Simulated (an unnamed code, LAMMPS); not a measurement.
**What do other settings change for amorphous Cd6Zn25Se6Te25 (62 atoms)?**

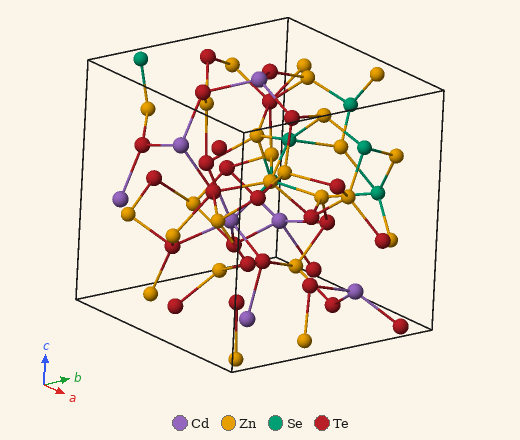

The cell (cadmium purple, zinc orange, selenium teal, tellurium red). Bonds to atoms that aren't drawn are left out. Some periodic images of atoms are drawn too.

Density of this cell: 5.54 g/cm³. The cell holds 62 atoms: 6 Cd, 25 Zn, 6 Se and 25 Te. Its edges and angles: a = 12.142 Å, b = 12.142 Å, c = 12.142 Å, α = 90.0°, β = 90.0°, γ = 90.0°. 62 atoms (6 Cd, 25 Zn, 6 Se, 25 Te) placed at random at 5.54 g/cm³, melted at 2500 K for 10 ps at fixed volume with the Stillinger-Weber II-VI potential (Zhou et al., Phys. Rev. B 88, 085309 (2013)). Quenched from 2500 K to 300 K at 500 K/ps and fixed volume, held 5 ps.

Geometry: as built.

Reference run: Kohn-Sham DFT, PBE, PAW (set soft_2), plane waves (unnamed code), cutoff 420 eV, Γ point, gaussian smearing of 0.025 eV.

```
r.m.s. force component                           : 0.3605 eV/Å
pressure                                         : 0.4987 GPa
spacing of highest filled and lowest empty level : 0.0257 eV
SCF cycles                                       : 14
time                                             : 1.8 min on 4 threads of Arm Neoverse N1, shared host
```

**Question.** The same geometry is run again with each of these changes. How far do the results move, and how long does each run take?
- support functions medium
- cutoff 500 eV
- functional RPBE
- spin polarised
- functional revPBE
- dispersion D3(BJ)
- functional BLYP
- cutoff 250 eV

Differences are against the plane-wave reference (Kohn-Sham DFT, PBE, PAW (set soft_2), plane waves), whose r.m.s. force component is 0.360 eV/Å. Energies are set beside the reference only for runs with its functional, potentials and electron count. The program adds a Pulay correction for the finite basis to its stress, so pressure follows the cutoff otherwise than in a code without one. Times are for 4 threads of Arm Neoverse N1, shared host. The reference's time includes grids, which some other runs skip.

```tsv
run	Δ force, r.m.s. (meV/Å)	share of r.m.s. force (%)	Δ energy (meV/atom)	Δ pressure (GPa)	cycles	time	host memory (GiB)
reference	-	-	-	-	14	1.8 min	3.0
support functions medium	0.646	0.179	-1.82	0.0097	18	13 min	3.4
cutoff 500 eV	0.216	0.0599	-1.34	-0.0032	14	3.8 min	3.6
functional RPBE	26.5	7.36	-	1.69	18	3.1 min	3.0
spin polarised	26.9	7.46	-0.280	0.0013	25	5.7 min	4.9
functional revPBE	19.1	5.29	-	1.23	17	1.9 min	3.0
dispersion D3(BJ)	9.37	2.60	-	-2.00	14	94 s	3.0
functional BLYP	47.7	13.2	-	3.10	16	1.7 min	3.0
cutoff 250 eV	39.9	11.1	945	0.232	15	51 s	1.6
```

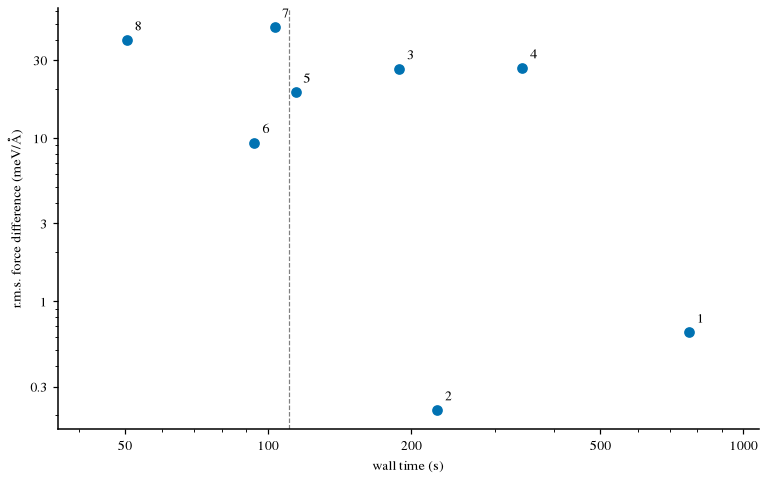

Force difference from the reference against wall time; the dashed line marks the reference's time. Points: 1 support functions medium; 2 cutoff 500 eV; 3 functional RPBE; 4 spin polarised; 5 functional revPBE; 6 dispersion D3(BJ); 7 functional BLYP; 8 cutoff 250 eV.

Among the changes of functional, dispersion, potentials or spin set against this reference, functional BLYP moves the forces most, by 48 meV/Å r.m.s. (13 %). Among numerical settings the force difference runs from 0.22 meV/Å (cutoff 500 eV) to 40 meV/Å (cutoff 250 eV). At 62 atoms the run with support functions medium takes roughly 6.9 times the time of plane waves (whose run also made extra analyses, so the like-for-like ratio is larger), in 18 SCF cycles against 14. Differences between support functions and plane waves include what basis error the plane-wave run still has. 

[Logs are printed without paths, hosts, clocks, repeated set-up lines and the standing remarks that a program may print on its own settings, such as how far it seeks lower states.]

[Hosts, paths, dates, database ids (printed as entryN), source tags and the programs' standing remarks are cut or masked in the printed files.]
